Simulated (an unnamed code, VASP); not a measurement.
**SrB6: VASP beside the unnamed code**

Wanted: the spread between two codes on one cell, functional and k mesh. The cell comes out of the VASP series on this material, whose earlier steps may have relaxed, scaled or displaced it; both programs get it as it stands.

Main program and level: unnamed code; plane waves, with VASP 6.6.1 beside it; relaxation of cell and atoms at LDA.

### 1. The structure

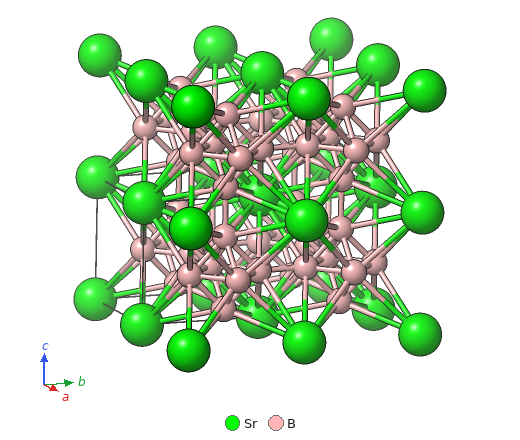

The cell as given, slightly off an axis (strontium green, boron pink). 2×2×2 cells are drawn. Some periodic images of atoms are drawn too.

Structure file:

```xyz
7
Lattice="4.1385 0.0000 0.0000 0.0000 4.1385 0.0000 0.0000 0.0000 4.1385" Properties=species:S:1:pos:R:3 pbc="T T T"
Sr    0.0000    0.0000    0.0000
B     3.2992    2.0693    2.0693
B     2.0693    3.2992    2.0693
B     2.0693    0.8394    2.0693
B     2.0693    2.0693    0.8394
B     2.0693    2.0693    3.2992
B     0.8394    2.0693    2.0693
```

### 2. VASP: relaxation of cell and atoms, LDA

The relaxed volume is the usual yardstick between codes: its relative difference is about their pressure difference at one cell divided by the bulk modulus.

Lines of VASP's logs that name or quote its potential files are left out.

Contents of INCAR:

```
SYSTEM = SrB6
PREC = Accurate
ENCUT = 450
EDIFF = 1E-06
NELM = 100
ISMEAR = 0
SIGMA = 0.03
LREAL = .FALSE.
ALGO = Normal
GGA = CA
NBANDS = 21
LORBIT = 11
LWAVE = .FALSE.
LCHARG = .FALSE.
KPAR = 8
IBRION = 2
NSW = 50
ISIF = 3
EDIFFG = -0.006
```

Contents of POSCAR:

```
SrB6
1.0
    4.1385446671      0.0000000000      0.0000000000
    0.0000000000      4.1385446671      0.0000000000
    0.0000000000      0.0000000000      4.1385446671
Sr B
1 6
Direct
    0.0000000000      0.0000000000      0.0000000000
    0.7971811529      0.5000000000      0.5000000000
    0.5000000000      0.7971811529      0.5000000000
    0.5000000000      0.2028188471      0.5000000000
    0.5000000000      0.5000000000      0.2028188471
    0.5000000000      0.5000000000      0.7971811529
    0.2028188471      0.5000000000      0.5000000000
```

Contents of KPOINTS:

```
Automatic mesh
0
Gamma
6 6 6
0 0 0
```

The projector-augmented-wave data sets are Sr_sv and B (LDA family, release 64).

Command:

```bash
$ mpirun -np 8 vasp_std
```

Numbers of over 12 decimals in the logs are rounded to 6 here.

What it wrote:

```text
[banner, memory and clock lines left out]
running    8 mpi-ranks, on    1 nodes
 distrk:  each k-point on    1 cores,    8 groups
 distr:  one band on    1 cores,    1 groups

 POSCAR found type information on POSCAR SrB
 POSCAR found :  2 types and       7 ions
|                                                                             |
|           W    W    AA    RRRRR   N    N  II  N    N   GGGG   !!!           |
|           W    W   A  A   R    R  NN   N  II  NN   N  G    G  !!!           |
|           W    W  A    A  R    R  N N  N  II  N N  N  G       !!!           |
|           W WW W  AAAAAA  RRRRR   N  N N  II  N  N N  G  GGG   !            |
|           WW  WW  A    A  R   R   N   NN  II  N   NN  G    G                |
|           W    W  A    A  R    R  N    N  II  N    N   GGGG   !!!           |
|                                                                             |
|     For optimal performance we recommend to set                             |
|       NCORE = 2 up to number-of-cores-per-socket                            |
|     NCORE specifies how many cores store one orbital (NPAR=cpu/NCORE).      |
|     This setting can greatly improve the performance of VASP for DFT.       |
|     The default, NCORE=1 might be grossly inefficient on modern             |
|     multi-core architectures or massively parallel machines. Do your        |
|     Unfortunately you need to use the default for GW and RPA                |
|     calculations (for HF NCORE is supported but not extensively tested      |
|     yet).                                                                   |
|                                                                             |

 LDA part: xc-table for (Slater(with rela. corr.)+CA(PZ))
 , standard interpolation
 POSCAR, INCAR and KPOINTS ok, starting setup
 FFT: planning ... GRIDC
 FFT: planning ... GRID_SOFT
 FFT: planning ... GRID
 WAVECAR not read
 entering main loop
       N       E                     dE             d eps       ncg     rms          rms(c)
DAV:   1     0.808388795950E+02    0.80839E+02   -0.12703E+04   840   0.112E+03
DAV:   2    -0.507501492169E+02   -0.13159E+03   -0.12623E+03  1092   0.229E+02
DAV:   3    -0.554144269216E+02   -0.46643E+01   -0.46507E+01  1360   0.397E+01
DAV:   4    -0.554721766110E+02   -0.57750E-01   -0.57687E-01  1163   0.357E+00
DAV:   5    -0.554735331215E+02   -0.13565E-02   -0.13564E-02  1191   0.467E-01    0.141E+01
DAV:   6    -0.507585043997E+02    0.47150E+01   -0.63542E+00  1064   0.136E+01    0.113E+01
DAV:   7    -0.499296555178E+02    0.82885E+00   -0.50159E+00  1147   0.113E+01    0.763E+00
DAV:   8    -0.499926316248E+02   -0.62976E-01   -0.11292E+00  1049   0.569E+00    0.141E+00
DAV:   9    -0.499244370499E+02    0.68195E-01   -0.38266E-01  1078   0.316E+00    0.822E-01
DAV:  10    -0.499231682692E+02    0.12688E-02   -0.25067E-02  1105   0.846E-01    0.438E-01
DAV:  11    -0.499229160514E+02    0.25222E-03   -0.10569E-03  1112   0.182E-01    0.128E-01
DAV:  12    -0.499228292556E+02    0.86796E-04   -0.50186E-04  1092   0.114E-01    0.658E-02
DAV:  13    -0.499228275648E+02    0.16908E-05   -0.57508E-05  1114   0.413E-02    0.175E-02
DAV:  14    -0.499228278128E+02   -0.24795E-06   -0.15612E-06   881   0.681E-03
   1 F= -.49922828E+02 E0= -.49922816E+02  d E =-.499228E+02
 curvature:   0.00 expect dE= 0.000E+00 dE for cont linesearch  0.000E+00
 trial: gam= 0.00000 g(F)=  0.497E-06 g(S)=  0.307E-07 ort = 0.000E+00 (trialstep = 0.100E+01)
 search vector abs. value=  0.528E-06
 reached required accuracy - stopping structural energy minimisation
```

Hardware: 8 MPI ranks of Intel Xeon Platinum 8488C (Sapphire Rapids), shared host.

From OUTCAR (step 2):

```text
ion  position               nearest neighbor table
   1  0.000  0.000  0.000-   2 3.04   3 3.04   4 3.04   7 3.04   2 3.04   3 3.04   4 3.04   7 3.04
                             2 3.04   7 3.04   2 3.04   7 3.04   3 3.04   4 3.04   3 3.04   4 3.04
   2  0.797  0.500  0.500-   7 1.68   4 1.74   5 1.74   6 1.74   3 1.74   1 3.04   1 3.04   1 3.04
                             1 3.04
   3  0.500  0.797  0.500-   4 1.68   2 1.74   5 1.74   6 1.74   7 1.74   1 3.04   1 3.04   1 3.04
                             1 3.04
   4  0.500  0.203  0.500-   3 1.68   2 1.74   5 1.74   6 1.74   7 1.74   1 3.04   1 3.04   1 3.04
                             1 3.04
   5  0.500  0.500  0.203-   6 1.68   3 1.74   4 1.74   2 1.74   7 1.74   1 3.04   1 3.04   1 3.04
                             1 3.04
   6  0.500  0.500  0.797-   5 1.68   3 1.74   4 1.74   2 1.74   7 1.74   1 3.04   1 3.04   1 3.04
                             1 3.04
   7  0.203  0.500  0.500-   2 1.68   3 1.74   4 1.74   5 1.74   6 1.74   1 3.04   1 3.04   1 3.04
                             1 3.04

  LATTYP: Found a simple cubic cell.
 ALAT       =     4.1385446671

 Subroutine GETGRP returns: Found 48 space group operations
 (whereof 48 operations were pure point group operations)

The static configuration has the point symmetry O_h .

 Found     20 irreducible k-points:

   k-points           NKPTS =     20   k-points in BZ     NKDIM =     20   number of bands    NBANDS=     21

   dimension x,y,z NGX =    30 NGY =   30 NGZ =   30
   dimension x,y,z NGXF=    60 NGYF=   60 NGZF=   60

   ENCUT  =  450.0 eV  33.07 Ry    5.75 a.u.   7.16  7.16  7.16*2*pi/ulx,y,z

   NELECT =      28.0000    total number of electrons

 k-points in reciprocal lattice and weights: Automatic mesh
   0.00000000  0.00000000  0.00000000       0.005
   0.16666667  0.00000000  0.00000000       0.028
   0.33333333  0.00000000  0.00000000       0.028
   0.50000000  0.00000000  0.00000000       0.014
   0.16666667  0.16666667  0.00000000       0.056
   0.33333333  0.16666667  0.00000000       0.111
   0.50000000  0.16666667  0.00000000       0.056
   0.33333333  0.33333333  0.00000000       0.056
   0.50000000  0.33333333  0.00000000       0.056
[...]
0.50000000  0.50000000  0.33333333       0.028
   0.50000000  0.50000000  0.50000000       0.005

 average (electrostatic) potential at core
       1 -35.5248       2 -31.7367       3 -31.7367       4 -31.7367       5 -31.7367
       6 -31.7367       7 -31.7367

 E-fermi :   4.6227

 k-point     1 :       0.0000    0.0000    0.0000
  band No.  band energies     occupation
    ...
     10      -0.5383      2.00000
     11      -0.5383      2.00000
     12       4.2818      2.00000
     13       4.2818      2.00000
     14       4.2818      2.00000
     15       7.4442      0.00000
     16       7.4442      0.00000
     17       7.4442      0.00000
     18       8.6527      0.00000
     19       8.6527      0.00000
    ...

 k-point     2 :       0.1667    0.0000    0.0000
  band No.  band energies     occupation
    ...
     10      -0.4364      2.00000
     11       0.5869      2.00000
     12       3.6517      2.00000
     13       3.6517      2.00000
     14       4.3700      2.00000
     15       6.1478      0.00000
     16       8.1508      0.00000
     17       8.1508      0.00000
     18       8.9436      0.00000
     19      10.2040      0.00000
    ...

 k-point     3 :       0.3333    0.0000    0.0000
  band No.  band energies     occupation
    ...
     10      -0.2029      2.00000
     11       2.1739      2.00000
     12       2.8094      2.00000
     13       2.8094      2.00000
     14       4.5653      1.99315
     15       4.8847      0.00000
     16       8.4055      0.00000
     17       8.4055      0.00000
     18       9.3537      0.00000
     19      10.0734      0.00000
    ...

  Total       -0.0012192     -0.0012192     -0.0012192      0.0000000     -0.0000000     -0.0000000
  in kB       -0.0275567     -0.0275567     -0.0275567      0.0000000     -0.0000000     -0.0000000
  external PRESSURE =      -0.0275567 kB  Pullay stress =       0.0000000 kB

  energy-cutoff  :      450.00
  volume of cell :       70.88
      direct lattice vectors                 reciprocal lattice vectors
     4.138544667  0.000000000  0.000000000     0.241630834  0.000000000  0.000000000
     0.000000000  4.138544667  0.000000000     0.000000000  0.241630834  0.000000000
     0.000000000  0.000000000  4.138544667     0.000000000  0.000000000  0.241630834

 POSITION                                       TOTAL-FORCE (eV/Angst)
 -----------------------------------------------------------------------------------
      0.00000      0.00000      0.00000         0.000000     -0.000000      0.000000
      3.29917      2.06927      2.06927         0.001311     -0.000000      0.000000
      2.06927      3.29917      2.06927        -0.000000      0.001311      0.000000
      2.06927      0.83937      2.06927         0.000000     -0.001311     -0.000000
      2.06927      2.06927      0.83937         0.000000      0.000000     -0.001311
      2.06927      2.06927      3.29917        -0.000000     -0.000000      0.001311
      0.83937      2.06927      2.06927        -0.001311     -0.000000     -0.000000
 -----------------------------------------------------------------------------------
    total drift:                                0.000000      0.000000      0.000000

  FREE ENERGIE OF THE ION-ELECTRON SYSTEM (eV)
  ---------------------------------------------------
  free  energy   TOTEN  =       -49.9228278128 eV

  energy  without entropy=      -49.9228043990  energy(sigma->0) =      -49.92281611

 reached required accuracy - stopping structural energy minimisation

 total charge
# of ion       s       p       d       tot
------------------------------------------
    1        1.999   5.780   0.242   8.021
    2        0.697   1.390   0.000   2.088
    3        0.697   1.390   0.000   2.088
    4        0.697   1.390   0.000   2.088
    5        0.697   1.390   0.000   2.088
    6        0.697   1.390   0.000   2.088
    7        0.697   1.390   0.000   2.088
--------------------------------------------------
tot          6.183  14.121   0.242  20.546

[... 3 further parts left out ...]
```

### 3. The unnamed code: relaxation of cell and atoms, LDA

The unnamed code runs on its default PAW (the set named soft_2) files.

The same cell, functional (in two slightly different forms), mesh and smearing now go to the unnamed code, which takes its cutoff from its data sets.

Contents of input.yaml:

```yaml
crystal:
  lattice:
    - [4.1385446671, 0.0, 0.0]
    - [0.0, 4.1385446671, 0.0]
    - [0.0, 0.0, 4.1385446671]
  atoms:
    - { symbol: Sr, position: [0.0, 0.0, 0.0] }
    - { symbol: B, position: [0.7971811529, 0.5, 0.5] }
    - { symbol: B, position: [0.5, 0.7971811529, 0.5] }
    - { symbol: B, position: [0.5, 0.2028188471, 0.5] }
    - { symbol: B, position: [0.5, 0.5, 0.2028188471] }
    - { symbol: B, position: [0.5, 0.5, 0.7971811529] }
    - { symbol: B, position: [0.2028188471, 0.5, 0.5] }
hamiltonian:
  xc: lda
  pseudopotentials: { kind: paw }
kpoints:
  mp_grid: { grid: [6, 6, 6] }
scf:
  occupations: { method: gaussian, width: 0.03 }
relax:
  f_tol: 0.01
  max_steps: 60
  cell: { stress_tol: 0.05 }
output:
  forces: true
  stress: true
```

Command:

```bash
$ dft run input.yaml --threads 4 --pin off --max-ram 9216MiB --backend cpu --events-out ev --progress --plain --runs-dir out
```

What it wrote:

```text
Engine: dft, aarch64-unknown-linux-gnu
Pseudopotentials: kind: paw
Pseudopotential: Sr, paw, valence charge 10, recommended cutoff 420 eV (normal), Sr.paw
Pseudopotential: B, paw, valence charge 3, recommended cutoff 420 eV (normal), B.paw
Functional definition: SPW92
  exchange = slater_x
  correlation = pw_c
Crystal: 7 atoms, lattice volume = 70.883 Å³
Basis set: ecut = 420 eV, 1357 PW (Γ)
Bands: 21, of which v1, the nominal top of the filled ones, is band 14 counted from 1 (13 counted from 0)
Symmetry: 48 space group operations
Space group: Pm-3m (ITA 221), of the structure as read, at distance tolerance 4.1e-5 Å
k-points: 20 of 216
Non-local potential: Sr, projectors of the file, l = 0: 3, l = 1: 2, l = 2: 2
Non-local potential: B, projectors of the file, l = 0: 2, l = 1: 2, l = 2: 1
PAW form: soft (Blöchl's): semilocal exchange-correlation on the pseudo side does not see the compensation charge
PAW frozen core: Sr, regenerated for the run's functional, and the local potential with it (the file was generated under x = pbe(κ = 0.804, μ = 0.219515), c = pbe(β = 0.066725))
PAW frozen core: B, regenerated for the run's functional, and the local potential with it (the file was generated under x = pbe(κ = 0.804, μ = 0.219515), c = pbe(β = 0.066725))
PAW one-centre angular grid: Sr, 110 points (default); XC on 64 Gauss nodes
PAW one-centre angular grid: B, 110 points (default); XC on 64 Gauss nodes
Initial density: superposition of atomic densities (neutral atoms: chi_scale 0, normalization atom), corrected by the library's trained network
Initial wavefunctions: pseudopotential atomic-orbital guess
Functional: x = slater, c = lda
SCF iter   1: F=—  HF=-4346.203601 eV  |F-HF|=—  |Δ(HF+E_count)|=         —  Δρ=4.60e-3  dr2=7.13e-3  ethr=1.77e-3  ⟨swp⟩=9.8  Hψ=2966  notcnv=0  defer=1
preconditioner: auto → Resta (q_TF=auto, 2.337 Å⁻¹)  ε∞=3.9  [insulator: Δε(μ)=0.108 eV  Ē_g=13.094 eV  σ=0.030 eV  W_gap=0.99  n_scr=18 (ndim 8)  ℏωp=22.5 eV  f_vac=0.000  D(μ)=0.06/eV (n_scr^D=0)  ε∞_Penn≈3.9]
SCF iter   2: F=—  HF=-4346.201807 eV  |F-HF|=—  |Δ(HF+E_count)|=   1.79e-3  Δρ=2.57e-3  dr2=4.21e-3  ethr=2.55e-5  ⟨swp⟩=2.1  Hψ=837  notcnv=0  defer=21
SCF iter   3: F=—  HF=-4346.200662 eV  |F-HF|=—  |Δ(HF+E_count)|=   1.15e-3  Δρ=6.16e-4  dr2=3.71e-4  ethr=1.51e-5  ⟨swp⟩=2.2  Hψ=674  notcnv=0  defer=22
SCF iter   4: F=—  HF=-4346.200565 eV  |F-HF|=—  |Δ(HF+E_count)|=   9.71e-5  Δρ=2.44e-4  dr2=6.05e-5  ethr=1.32e-6  ⟨swp⟩=2.6  Hψ=628  notcnv=0  defer=22
SCF iter   5: F=—  HF=-4346.200544 eV  |F-HF|=—  |Δ(HF+E_count)|=   2.05e-5  Δρ=2.63e-5  dr2=4.85e-7  ethr=2.16e-7  ⟨swp⟩=2.4  Hψ=656  notcnv=0  defer=22
SCF iter   6: F=-4346.200544 eV  HF=-4346.200544 eV  |F-HF|=3.23e-9  |Δ(HF+E_count)|=   1.39e-7  Δρ=5.82e-6  dr2=1.92e-8  ethr=3.57e-10  ⟨swp⟩=5.0  Hψ=1571  notcnv=0
SCF 1 converged in 6 iterations: F = -4346.200544 eV  dr2 = 1.92e-8
  greatest PAW one-centre occupation: 0.986 electrons in one spin orbital (limit 2), on the Sr atom at site 0 (counted from 0), in its partial waves of l = 0
relax step   1: F+E_penalty+E_count = -4346.20054447 eV  Δ(F+E_penalty+E_count) = +0.000e0 eV  max|allowed force component| = 2.066e-2 eV/Å  Δτ_max = 0.0000 Å  P = -0.432 GPa  Ω = 70.883 Å³  (6 SCF iters, dr2 threshold 1.00e-7 eV, accepted)
[...]
relax step   2: F+E_penalty+E_count = -4346.20095330 eV  Δ(F+E_penalty+E_count) = -4.088e-4 eV  max|allowed force component| = 1.853e-2 eV/Å  Δτ_max = 0.0001 Å  P = -0.157 GPa  Ω = 70.764 Å³  energy of the carried Pulay correction = +2.017e-4 eV  (3 SCF iters, dr2 threshold 4.67e-7 eV, accepted)
[...]
relax step   3: F+E_penalty+E_count = -4346.20109601 eV  Δ(F+E_penalty+E_count) = -1.427e-4 eV  max|allowed force component| = 5.078e-3 eV/Å  Δτ_max = 0.0001 Å  P = -0.004 GPa  Ω = 70.703 Å³  energy of the carried Pulay correction = +3.036e-4 eV  (4 SCF iters, dr2 threshold 6.18e-8 eV, accepted)
[...]
relax step   4: F+E_penalty+E_count = -4346.20080133 eV  Δ(F+E_penalty+E_count) = +2.947e-4 eV  max|allowed force component| = 4.929e-3 eV/Å  Δτ_max = 0.0000 Å  P = -0.009 GPa  Ω = 70.703 Å³  stress off target by 9.22e-3 GPa  SCF on the basis re-selected at this cell (its energy is not comparable with the rows above)  (4 SCF iters)
basis re-selected at this cell: Δ(F+E_penalty+E_count) = +2.947e-4 eV, ΔP = -0.005 GPa vs the last step (what re-selecting the basis moved, of the pressure what is left beyond the Pulay correction that the steps carried, after the strain that the cell walked since its last selection, with what the two solves' SCF thresholds leave and, on support functions, any second-order correction that the steps lacked; it is no m [...]
SCF converged after 4 iterations
Free energy (F): -4346.200801 eV
Harris-Foulkes:  -4346.200801 eV  (|F-HF|=1.27e-11)
Internal energy: -4346.200772 eV  (E = F + TS)
E sigma→0 (E₀):  -4346.200787 eV
Entropy (-TS):   -0.000029 eV (-0.004 meV/atom)
Fermi energy:    9.046516 eV
--- Per-component energies (eV) ---
  E_band       = -21.563307
  E_kinetic    = 551.940733
  E_local      = -732.009229  (includes V_loc(G=0)·N_el)
  E_nonlocal   = 278.388598
  E_hartree    = 169.390370
  E_xc         = -368.011950
  E_vxc        = -395.991481  (∫ρ·V_xc dr)
  E_paw        = -3033.152816  (= ΣΔE_a)
  E_vpaw       = -62.672671  (= ΣTr[D̂ρ^β])
  E_aug_tail   = -0.000021  (compensation charges beyond the density's cutoff)
  E_ewald      = -1213.315598
  E_core_change = 0.569141  (= ΣΔE_core)
  E_smearing   = -0.000029  (= −TS)
  E_closure    = -0.000000  (closes the sum)
  Σ components = -4346.200801   (vs F -4346.200801, Δ=0.00e0)
--- Forces (eV/Å), atoms counted from 1 ---
  atom   1  Sr    -0.00000000    -0.00000000    -0.00000000
  atom   2  B     -0.00492918    -0.00000000     0.00000000
  atom   3  B     -0.00000000    -0.00492918     0.00000000
  atom   4  B      0.00000000     0.00492918    -0.00000000
  atom   5  B     -0.00000000     0.00000000     0.00492918
  atom   6  B      0.00000000    -0.00000000    -0.00492918
  atom   7  B      0.00492918     0.00000000    -0.00000000
  max |Σ_I F_I| component: 1.91e-17 eV/Å
--- Stress (GPa, compression-positive) ---
       -0.009223      -0.000000       0.000000
       -0.000000      -0.009223       0.000000
        0.000000       0.000000      -0.009223
  P = ⅓ Tr σ = -0.0092 GPa (-0.092 kbar)
--- Relaxed structure (3 steps of the walk, 3 accepted, 1 SCFs on fresh bases) ---
  F+E_penalty+E_count = -4346.20080133 eV   max|allowed force component| = 4.929e-3 eV/Å   (the final SCF, on the basis selected at the relaxed cell)
  cell:  # Å, volume = 70.7035 Å³
    - [4.135045, 0, 0]
    - [0, 4.135045, 0]
    - [0, 0, 4.135045]
  atoms:
    - { symbol: Sr, position: [0, 0, 0] }
    - { symbol: B, position: [0.797171, 0.5, 0.5] }
    - { symbol: B, position: [0.5, 0.797171, 0.5] }
    - { symbol: B, position: [0.5, 0.202829, 0.5] }
    - { symbol: B, position: [0.5, 0.5, 0.202829] }
    - { symbol: B, position: [0.5, 0.5, 0.797171] }
    - { symbol: B, position: [0.202829, 0.5, 0.5] }
```

Elapsed: 2 s, on 4 threads of Arm Neoverse V1, shared host; peak memory 0.35 GiB.

### 4. Differences

Known differences besides the PAW data sets themselves: the two LDA forms differ slightly; both relaxations stop at a tolerance, which leaves soft axes loose, and VASP keeps its plane-wave basis; the cutoff is 420 eV in the unnamed code and 450 eV in VASP; the unnamed code makes its cores anew for this functional, VASP keeps those of its LDA data sets; the unnamed code adds a Pulay correction to the stress that steers its cell, VASP none. Total energies have different zeros and are not compared.

Compared:

```
                                         quantity  unnamed  VASP  difference
                                      volume (Å³)   70.70  70.88     -0.25 %
edge a after relaxation, in the typed setting (Å)   4.135  4.138     -0.08 %
```

The walks stopped with -0.01 GPa left in the unnamed code and 0.00 GPa in VASP; each walk ends within a tolerance, so the volume difference is uncertain by about these residues over the bulk modulus, most in soft cells.

### 5. Outcome

| Quantity | Value |
| --- | --- |
| difference in volume (relaxation of cell and atoms, LDA) | -0.25 % |

In words: The difference in volume is -0.25 % (relaxation of cell and atoms, LDA), within the 1.2 % picked in this series as the mark of a large difference, as far as the stopping tolerances let one tell. Differences of this kind measure data sets and numerical settings, not the functional's error against experiment.

[Lines on the potential files, build, host, timing and source positions are cut from VASP's logs without a mark.]

[Logs are printed without paths, hosts, clocks, repeated set-up lines and the standing remarks that a program may print on its own settings, such as how far it seeks lower states.]

[Hosts, paths, dates, database ids (printed as entryN), source tags and the programs' standing remarks are cut or masked in the printed files.]
